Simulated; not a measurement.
**AlHCl (doublet): wave-function methods side by side, 6-31G**

How much of the correlation energy of AlHCl (doublet) does each wave-function method recover here?

The runs use an electronic-structure code, Gaussian basis; 6-31G, core rule «outside noble gas», up to 10 orbitals frozen.

The runs, in order: UHF; CCSD(T) on ROHF; CCSD(T) on UHF; BCCD(T) on ROHF; CISD; CCSDT(Q) on ROHF; CCSDT(Q) on UHF; CISDTQ; CCSDTQ on ROHF; CCSDTQ on UHF; CASSCF and MRCISD+Q, 11 electrons in 9 orbitals; CASSCF and NEVPT4(SD), 11 electrons in 9 orbitals; CASSCF and NEVPT2, 11 electrons in 9 orbitals; Full CI.

8 further runs of the same task are left out: 3 for a known fault of the program, 5 set aside as unsound or not needed.

**1. What is computed**

The geometry is a PBE0/def2-TZVP stationary point (not a proven minimum) of the parent state, kept for this charge and spin.

3 atoms, charge 0, spin multiplicity 2.

Atoms are counted from 1 here; the program's logs count them from 0.

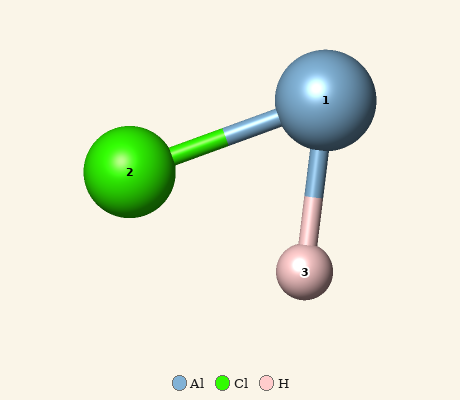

The geometry (aluminium light blue, chlorine green, hydrogen pink); atoms are numbered from 1 in the order of the file.

In the tables R marks a restricted open-shell determinant and U an unrestricted one; 'valence' is the active space of 11 electrons in 9 orbitals; energies count from the table's Hartree-Fock row.

**2. UHF**

Input file in.yaml:

```yaml
crystal:
  periodic: [false, false, false]
  atoms:
    - {symbol: Al, position_ang: [0.000000, -0.050236, 1.239922]}
    - {symbol: Cl, position_ang: [0.000000, -0.006816, -0.956330]}
    - {symbol: H, position_ang: [0.000000, 1.584516, 0.446218]}
basis:
  gaussian: {orbitals: 6-31G}
magnetization: {spin_polarized: true, initial_magnetization: 1}
hamiltonian: {xc: hf}
output: {orbitals: {seedname: orbitals}}
```

On the command line:

```sh
$ dft run in.yaml --threads 1 --pin off --events-out ev --progress --plain --max-ram 4096MiB --backend cpu
```

What it wrote:

```text
Functional definition: HF
  name "HF"
  cite "Fock, Z. Phys. 61, 126 (1930) doi:10.1007/BF01340294"
  parent pbe
  exchange = exact_x
  correlation = 0
310 factors; integrals over basis functions are off by at most 1.4e-4 eV
mean field evaluation 1: about -19098.6671 eV, gradient 9.0e0 eV
mean field evaluation 2: about -19098.6707 eV, gradient 9.0e0 eV
mean field evaluation 4: about -19099.5878 eV, gradient 1.6e0 eV
mean field evaluation 8: about -19099.6872 eV, gradient 1.1e-1 eV
mean field evaluation 16: about -19099.4595 eV, gradient 1.2e0 eV
mean field evaluation 32: about -19099.6552 eV, gradient 7.4e-1 eV
mean field -19099.68796227 eV, -701.9005863799 hartree, gradient 1.8e-5 eV, S^2 0.854197; 0 other end points of the search recorded, 0 dependent functions left out
reference -19099.68796227 eV, -701.9005863799 hartree; 16, 15 occupied and 12, 13 virtual orbitals, 310 factors
Total energy: -19099.68796227 eV, -701.9005863799 hartree
```

Wall time 0.25 s (1 thread of AMD EPYC 7R13, shared host).

From the report: ⟨S²⟩ of the determinant 0.854 (pure doublet: 0.75).

**3. CCSD(T) on ROHF**

Changes to in.yaml since step 2:

```diff
@@ -8,4 +8,3 @@
   gaussian: {orbitals: 6-31G}
-magnetization: {spin_polarized: true, initial_magnetization: 1}
-hamiltonian: {xc: hf}
-output: {orbitals: {seedname: orbitals}}
+magnetization: {spin_polarized: false, initial_magnetization: 1}
+correlation: {method: ccsd_t, electrons: outside_noble_gas}
```

The command is unchanged.

What it wrote, shortened:

```text
Functional definition: HF
  name "HF"
  cite "Fock, Z. Phys. 61, 126 (1930) doi:10.1007/BF01340294"
  parent pbe
[...]
310 factors; integrals over basis functions are off by at most 1.4e-4 eV
[...]
mean field -19099.35861695 eV, -701.8884831627 hartree, gradient 2.2e-6 eV, S^2 0.750000; 4 other end points of the search recorded, 0 dependent functions left out
[...]
determinant -19099.35861695 eV, -701.8884831627 hartree, with singles and doubles -19102.15946705 eV, -701.9914125054 hartree
determinant -19096.08149850 eV, -701.7680512810 hartree, with singles and doubles -19099.52972464 eV, -701.8947712545 hartree
10 core orbitals not correlated: weight in the atoms' cores, before any rotation towards them, 1.000 or more for the frozen orbitals, at most 0.000 for the correlated occupied ones
reference -19099.35861695 eV, -701.8884831627 hartree; 6, 5 occupied and 12, 13 virtual orbitals, 310 factors
second order -2.04816712 eV of doubles, -0.11745027 eV of singles
cycle   1  -2.80102157 eV  change   -1.7e-4 eV  update   3.6e-3
[...]
cycle   8  -2.80369509 eV  change    1.3e-5 eV  update   1.3e-5
perturbative correction -0.06815732 eV, -0.0025047353 hartree
Total energy: -19102.23046936 eV, -701.9940217920 hartree
```

It took 1.6 s on 1 thread of AMD EPYC 7R13, shared host.

From the report: correlation -2.8719 eV; T1 0.048; largest double amplitude 0.09.

**4. CCSD(T) on UHF**

Changes to in.yaml since step 3:

```diff
@@ -8,3 +8,3 @@
   gaussian: {orbitals: 6-31G}
-magnetization: {spin_polarized: false, initial_magnetization: 1}
+magnetization: {spin_polarized: true, initial_magnetization: 1}
 correlation: {method: ccsd_t, electrons: outside_noble_gas}
```

Same command.

What it wrote, shortened:

```text
Functional definition: HF
  name "HF"
  cite "Fock, Z. Phys. 61, 126 (1930) doi:10.1007/BF01340294"
  parent pbe
[...]
310 factors; integrals over basis functions are off by at most 1.4e-4 eV
[...]
mean field -19099.68796227 eV, -701.9005863799 hartree, gradient 5.9e-6 eV, S^2 0.854197; 3 other end points of the search recorded, 0 dependent functions left out
determinant -19099.68796227 eV, -701.9005863799 hartree, with singles and doubles -19102.16415808 eV, -701.9915848977 hartree
determinant -19097.36482641 eV, -701.8152127117 hartree, with singles and doubles -19100.12559609 eV, -701.9166691263 hartree
10 core orbitals not correlated: weight in the atoms' cores, before any rotation towards them, 1.000 or more for the frozen orbitals, at most 0.000 for the correlated occupied ones
reference -19099.68796227 eV, -701.9005863799 hartree; 6, 5 occupied and 12, 13 virtual orbitals, 310 factors
second order -1.87797599 eV of doubles, -0.00000000 eV of singles
cycle   1  -2.47703084 eV  change   -8.4e-4 eV  update   1.9e-3
[...]
cycle   9  -2.47912589 eV  change    8.5e-6 eV  update   5.5e-6
perturbative correction -0.06437290 eV, -0.0023656606 hartree
Total energy: -19102.23146106 eV, -701.9940582365 hartree
```

It took 0.85 s on 1 thread of AMD EPYC 7R13, shared host.

From the report: ⟨S²⟩ of the determinant 0.854 (pure doublet: 0.75); correlation -2.5435 eV; T1 0.032; largest double amplitude 0.08.

**5. BCCD(T) on ROHF**

Changes to in.yaml since step 4:

```diff
@@ -8,3 +8,3 @@
   gaussian: {orbitals: 6-31G}
-magnetization: {spin_polarized: true, initial_magnetization: 1}
-correlation: {method: ccsd_t, electrons: outside_noble_gas}
+magnetization: {spin_polarized: false, initial_magnetization: 1}
+correlation: {method: bccd_t, electrons: outside_noble_gas}
```

Same command.

What it wrote, shortened:

```text
Functional definition: HF
  name "HF"
  cite "Fock, Z. Phys. 61, 126 (1930) doi:10.1007/BF01340294"
  parent pbe
[...]
310 factors; integrals over basis functions are off by at most 1.4e-4 eV
[...]
mean field -19099.35861695 eV, -701.8884831627 hartree, gradient 2.2e-6 eV, S^2 0.750000; 4 other end points of the search recorded, 0 dependent functions left out
[...]
determinant -19099.35861695 eV, -701.8884831627 hartree, with singles and doubles -19102.15946705 eV, -701.9914125054 hartree
determinant -19096.08149850 eV, -701.7680512810 hartree, with singles and doubles -19099.52972464 eV, -701.8947712545 hartree
10 core orbitals not correlated: weight in the atoms' cores, before any rotation towards them, 1.000 or more for the frozen orbitals, at most 0.000 for the correlated occupied ones
reference -19099.35861695 eV, -701.8884831627 hartree; 6, 5 occupied and 12, 13 virtual orbitals, 310 factors
second order -2.04816712 eV of doubles, -0.11745027 eV of singles
cycle   1  -2.80764519 eV  change   -6.8e-3 eV  update   1.8e-2
[...]
cycle  12  -2.78952520 eV  change   -1.7e-6 eV  update   4.1e-6
perturbative correction -0.08408342 eV, -0.0030900089 hartree
Total energy: -19102.23222557 eV, -701.9940863317 hartree
```

Wall time 1.4 s (1 thread of AMD EPYC 7R13, shared host).

From the report: correlation -2.8736 eV; largest double amplitude 0.08.

**6. CISD**

Changes to in.yaml since step 5:

```diff
@@ -9,2 +9,2 @@
 magnetization: {spin_polarized: false, initial_magnetization: 1}
-correlation: {method: bccd_t, electrons: outside_noble_gas}
+correlation: {active_space: {ras: {orbitals: [5, 1, 12], electrons: 11, max_holes: 2, max_particles: 2}, fixed_orbitals: true}}
```

Same command.

What it wrote:

```text
Functional definition: HF
  name "HF"
  cite "Fock, Z. Phys. 61, 126 (1930) doi:10.1007/BF01340294"
  parent pbe
  exchange = exact_x
  correlation = 0
310 factors; integrals over basis functions are off by at most 1.4e-4 eV
mean field evaluation 1: about -19098.6113 eV, gradient 1.2e1 eV
mean field evaluation 2: about -19098.6146 eV, gradient 1.2e1 eV
mean field evaluation 4: about -19099.3235 eV, gradient 7.9e-1 eV
mean field evaluation 8: about -19099.3383 eV, gradient 1.6e-1 eV
mean field evaluation 16: about -19099.3586 eV, gradient 1.1e-2 eV
mean field evaluation 32: about -19099.3242 eV, gradient 4.4e-2 eV
mean field -19099.35861695 eV, -701.8884831627 hartree, gradient 2.2e-6 eV, S^2 0.750000; 2 other end points of the search recorded, 0 dependent functions left out
reference -19099.35861695 eV, -701.8884831627 hartree; 16, 15 occupied and 12, 13 virtual orbitals, 310 factors
state -19101.98948406 eV, -701.9851657455 hartree
Total energy: -19101.98948406 eV, -701.9851657455 hartree
```

Run time: 0.64 s. Hardware: 1 thread of AMD EPYC 7R13, shared host.

From the report: 5,252 determinants.

**7. CCSDT(Q) on ROHF**

Changes to in.yaml since step 6:

```diff
@@ -9,2 +9,2 @@
 magnetization: {spin_polarized: false, initial_magnetization: 1}
-correlation: {active_space: {ras: {orbitals: [5, 1, 12], electrons: 11, max_holes: 2, max_particles: 2}, fixed_orbitals: true}}
+correlation: {method: ccsdt_q, electrons: outside_noble_gas}
```

The command is unchanged.

What it wrote, shortened:

```text
Functional definition: HF
  name "HF"
  cite "Fock, Z. Phys. 61, 126 (1930) doi:10.1007/BF01340294"
  parent pbe
[...]
560 factors; integrals over basis functions are off by at most 1.1e-7 eV
[...]
mean field -19099.35884565 eV, -701.8884915672 hartree, gradient 2.3e-6 eV, S^2 0.750000; 4 other end points of the search recorded, 0 dependent functions left out
[...]
determinant -19099.35884565 eV, -701.8884915672 hartree, with singles and doubles -19102.15969042 eV, -701.9914207139 hartree
determinant -19096.08173823 eV, -701.7680600907 hartree, with singles and doubles -19099.52997704 eV, -701.8947805298 hartree
10 core orbitals not correlated: weight in the atoms' cores, before any rotation towards them, 1.000 or more for the frozen orbitals, at most 0.000 for the correlated occupied ones
reference -19099.35884565 eV, -701.8884915672 hartree; 6, 5 occupied and 12, 13 virtual orbitals, 560 factors
second order -2.04818812 eV of doubles, -0.11744362 eV of singles
cycle   1  -2.50942832 eV  change   -3.4e-1 eV  update   9.2e-2
[...]
cycle  17  -2.88806190 eV  change    5.5e-7 eV  update   1.3e-6
perturbative correction -0.00079149 eV, -0.0000290868 hartree
Total energy: -19102.24769904 eV, -701.9946549712 hartree
```

Run time: 4.8 s. Hardware: 1 thread of AMD EPYC 7R13, shared host.

From the report: correlation -2.8889 eV; T1 0.049; largest double amplitude 0.09.

**8. CCSDT(Q) on UHF**

Changes to in.yaml since step 7:

```diff
@@ -8,3 +8,3 @@
   gaussian: {orbitals: 6-31G}
-magnetization: {spin_polarized: false, initial_magnetization: 1}
+magnetization: {spin_polarized: true, initial_magnetization: 1}
 correlation: {method: ccsdt_q, electrons: outside_noble_gas}
```

The command is unchanged.

What it wrote, shortened:

```text
Functional definition: HF
  name "HF"
  cite "Fock, Z. Phys. 61, 126 (1930) doi:10.1007/BF01340294"
  parent pbe
[...]
560 factors; integrals over basis functions are off by at most 1.1e-7 eV
[...]
mean field -19099.68819066 eV, -701.9005947733 hartree, gradient 6.1e-6 eV, S^2 0.854205; 3 other end points of the search recorded, 0 dependent functions left out
determinant -19099.68819066 eV, -701.9005947733 hartree, with singles and doubles -19102.16438235 eV, -701.9915931393 hartree
determinant -19097.36506060 eV, -701.8152213181 hartree, with singles and doubles -19100.12592274 eV, -701.9166811305 hartree
10 core orbitals not correlated: weight in the atoms' cores, before any rotation towards them, 1.000 or more for the frozen orbitals, at most 0.000 for the correlated occupied ones
reference -19099.68819066 eV, -701.9005947733 hartree; 6, 5 occupied and 12, 13 virtual orbitals, 560 factors
second order -1.87799710 eV of doubles, -0.00000000 eV of singles
cycle   1  -2.15825650 eV  change   -2.8e-1 eV  update   8.7e-2
[...]
cycle  21  -2.55975195 eV  change   -5.9e-7 eV  update   4.3e-7
perturbative correction -0.00146524 eV, -0.0000538465 hartree
Total energy: -19102.24940785 eV, -701.9947177689 hartree
```

It took 4 s on 1 thread of AMD EPYC 7R13, shared host.

From the report: ⟨S²⟩ of the determinant 0.854 (pure doublet: 0.75); correlation -2.5612 eV; T1 0.032; largest double amplitude 0.08.

**9. CISDTQ**

Changes to in.yaml since step 8:

```diff
@@ -8,3 +8,3 @@
   gaussian: {orbitals: 6-31G}
-magnetization: {spin_polarized: true, initial_magnetization: 1}
-correlation: {method: ccsdt_q, electrons: outside_noble_gas}
+magnetization: {spin_polarized: false, initial_magnetization: 1}
+correlation: {active_space: {ras: {orbitals: [5, 1, 12], electrons: 11, max_holes: 4, max_particles: 4}, fixed_orbitals: true}}
```

On the command line:

```sh
$ dft run in.yaml --threads 2 --pin off --events-out ev --progress --plain --max-ram 24576MiB --backend cuda --devices 0, --max-vram 18GiB
```

What it wrote:

```text
Functional definition: HF
  name "HF"
  cite "Fock, Z. Phys. 61, 126 (1930) doi:10.1007/BF01340294"
  parent pbe
  exchange = exact_x
  correlation = 0
310 factors; integrals over basis functions are off by at most 1.4e-4 eV
mean field evaluation 1: about -19098.6113 eV, gradient 1.2e1 eV
mean field evaluation 2: about -19098.6146 eV, gradient 1.2e1 eV
mean field evaluation 4: about -19099.3236 eV, gradient 7.9e-1 eV
mean field evaluation 8: about -19099.3383 eV, gradient 1.6e-1 eV
mean field evaluation 16: about -19099.3586 eV, gradient 1.1e-2 eV
mean field evaluation 32: about -19099.3512 eV, gradient 2.7e-1 eV
mean field -19099.35861695 eV, -701.8884831627 hartree, gradient 2.2e-6 eV, S^2 0.750000; 2 other end points of the search recorded, 0 dependent functions left out
reference -19099.35861695 eV, -701.8884831627 hartree; 16, 15 occupied and 12, 13 virtual orbitals, 310 factors
state -19102.23834806 eV, -701.9943113288 hartree
Total energy: -19102.23834806 eV, -701.9943113288 hartree
```

Run time: 17 s. Hardware: 1 × H100 (card shared with other runs) with 2 threads of AMD EPYC 7R13, shared host; peak host memory 0.77 GiB.

From the report: 966,489 determinants.

**10. CCSDTQ on ROHF**

Changes to in.yaml since step 9:

```diff
@@ -9,2 +9,2 @@
 magnetization: {spin_polarized: false, initial_magnetization: 1}
-correlation: {active_space: {ras: {orbitals: [5, 1, 12], electrons: 11, max_holes: 4, max_particles: 4}, fixed_orbitals: true}}
+correlation: {method: ccsdtq, electrons: outside_noble_gas}
```

The command is unchanged.

What it wrote, shortened:

```text
Functional definition: HF
  name "HF"
  cite "Fock, Z. Phys. 61, 126 (1930) doi:10.1007/BF01340294"
  parent pbe
[...]
560 factors; integrals over basis functions are off by at most 1.1e-7 eV
[...]
mean field -19099.35884565 eV, -701.8884915672 hartree, gradient 2.3e-6 eV, S^2 0.750000; 4 other end points of the search recorded, 0 dependent functions left out
[...]
determinant -19099.35884565 eV, -701.8884915672 hartree, with singles and doubles -19102.15968946 eV, -701.9914206787 hartree
determinant -19096.08173823 eV, -701.7680600907 hartree, with singles and doubles -19099.52997670 eV, -701.8947805172 hartree
10 core orbitals not correlated: weight in the atoms' cores, before any rotation towards them, 1.000 or more for the frozen orbitals, at most 0.000 for the correlated occupied ones
reference -19099.35884565 eV, -701.8884915672 hartree; 6, 5 occupied and 12, 13 virtual orbitals, 560 factors
second order -2.04818812 eV of doubles, -0.11744362 eV of singles
cycle   1  -2.50942890 eV  change   -3.4e-1 eV  update   9.2e-2
[...]
cycle  19  -2.88993234 eV  change    1.1e-6 eV  update   1.4e-6
Total energy: -19102.24877799 eV, -701.9946946217 hartree
```

It took 38 s on 1 × H100 (card shared with other runs) with 2 threads of AMD EPYC 7R13, shared host; peak host memory 0.87 GiB.

From the report: correlation -2.8899 eV; T1 0.049; largest double amplitude 0.09.

**11. CCSDTQ on UHF**

Changes to in.yaml since step 10:

```diff
@@ -8,3 +8,3 @@
   gaussian: {orbitals: 6-31G}
-magnetization: {spin_polarized: false, initial_magnetization: 1}
+magnetization: {spin_polarized: true, initial_magnetization: 1}
 correlation: {method: ccsdtq, electrons: outside_noble_gas}
```

Same command.

What it wrote, shortened:

```text
Functional definition: HF
  name "HF"
  cite "Fock, Z. Phys. 61, 126 (1930) doi:10.1007/BF01340294"
  parent pbe
[...]
560 factors; integrals over basis functions are off by at most 1.1e-7 eV
[...]
mean field -19099.68819066 eV, -701.9005947733 hartree, gradient 6.1e-6 eV, S^2 0.854205; 3 other end points of the search recorded, 0 dependent functions left out
determinant -19099.68819066 eV, -701.9005947733 hartree, with singles and doubles -19102.16438154 eV, -701.9915931096 hartree
determinant -19097.36506060 eV, -701.8152213181 hartree, with singles and doubles -19100.12592268 eV, -701.9166811283 hartree
10 core orbitals not correlated: weight in the atoms' cores, before any rotation towards them, 1.000 or more for the frozen orbitals, at most 0.000 for the correlated occupied ones
reference -19099.68819066 eV, -701.9005947733 hartree; 6, 5 occupied and 12, 13 virtual orbitals, 560 factors
second order -1.87799710 eV of doubles, -0.00000000 eV of singles
cycle   1  -2.15825699 eV  change   -2.8e-1 eV  update   8.7e-2
[...]
cycle  23  -2.56077004 eV  change   -3.5e-7 eV  update   5.5e-7
Total energy: -19102.24896070 eV, -701.9947013364 hartree
```

Run time: 47 s. Hardware: 1 × H100 (card shared with other runs) with 2 threads of AMD EPYC 7R13, shared host; peak host memory 0.89 GiB.

From the report: ⟨S²⟩ of the determinant 0.854 (pure doublet: 0.75); correlation -2.5608 eV; T1 0.031; largest double amplitude 0.08.

**12. CASSCF and MRCISD+Q, 11 electrons in 9 orbitals**

Input file in.yaml:

```yaml
crystal:
  periodic: [false, false, false]
  atoms:
    - {symbol: Al, position_ang: [0.000000, -0.050236, 1.239922]}
    - {symbol: Cl, position_ang: [0.000000, -0.006816, -0.956330]}
    - {symbol: H, position_ang: [0.000000, 1.584516, 0.446218]}
basis:
  gaussian: {orbitals: 6-31G}
magnetization: {spin_polarized: false, initial_magnetization: 1}
correlation: {method: fic_mrcisd_q, electrons: outside_noble_gas, active_space: {window: {electrons: 11, orbitals: 9}, shells: [{species: Al, l: s, shell: 3}, {species: Al, l: p, shell: 3}, {species: Cl, l: s, shell: 3}, {species: Cl, l: p, shell: 3}, {species: H, l: s, shell: 1}]}}
```

On the command line:

```sh
$ dft run in.yaml --threads 1 --pin off --events-out ev --progress --plain --max-ram 4096MiB --backend cpu
```

What it wrote, shortened:

```text
Functional definition: HF
  name "HF"
  cite "Fock, Z. Phys. 61, 126 (1930) doi:10.1007/BF01340294"
  parent pbe
[...]
560 factors; integrals over basis functions are off by at most 1.1e-7 eV
[...]
mean field -19099.35884565 eV, -701.8884915672 hartree, gradient 2.3e-6 eV, S^2 0.750000; 2 other end points of the search recorded, 0 dependent functions left out
reference -19099.35884565 eV, -701.8884915672 hartree; 16, 15 occupied and 12, 13 virtual orbitals, 560 factors
state -19100.87300940 eV, -701.9441360586 hartree
contracted CI cycle   1: correlation 0.00000000 eV, 0.0000000000 hartree, residual 7.87e0 eV
contracted CI cycle   2: correlation -1.19504788 eV, -0.0439171995 hartree, residual 1.81e0 eV
contracted CI cycle   3: correlation -1.26854860 eV, -0.0466183011 hartree, residual 4.81e-1 eV
contracted CI cycle   4: correlation -1.27397201 eV, -0.0468176078 hartree, residual 1.33e-1 eV
contracted CI cycle   5: correlation -1.27437169 eV, -0.0468322957 hartree, residual 3.80e-2 eV
contracted CI cycle   6: correlation -1.27440606 eV, -0.0468335590 hartree, residual 1.14e-2 eV
contracted CI cycle   7: correlation -1.27440870 eV, -0.0468336561 hartree, residual 3.16e-3 eV
contracted CI cycle   8: correlation -1.27440892 eV, -0.0468336640 hartree, residual 8.24e-4 eV
state -19100.87300940 eV, -701.9441360586 hartree; corrected -19102.18830555 eV, -701.9924723008 hartree
Total energy: -19102.18830555 eV, -701.9924723008 hartree
Checks for a lower state left out: starts, orbital_swaps
```

Run time: 4.9 s. Hardware: 1 thread of AMD EPYC 7R13, shared host; peak memory 0.34 GiB.

From the report: 5,292 determinants; active occupations 2.00, 1.99, 1.98, 1.98, 1.93, 1.01, 0.06, 0.02, 0.02.

(Continued in part 2 of 2.)
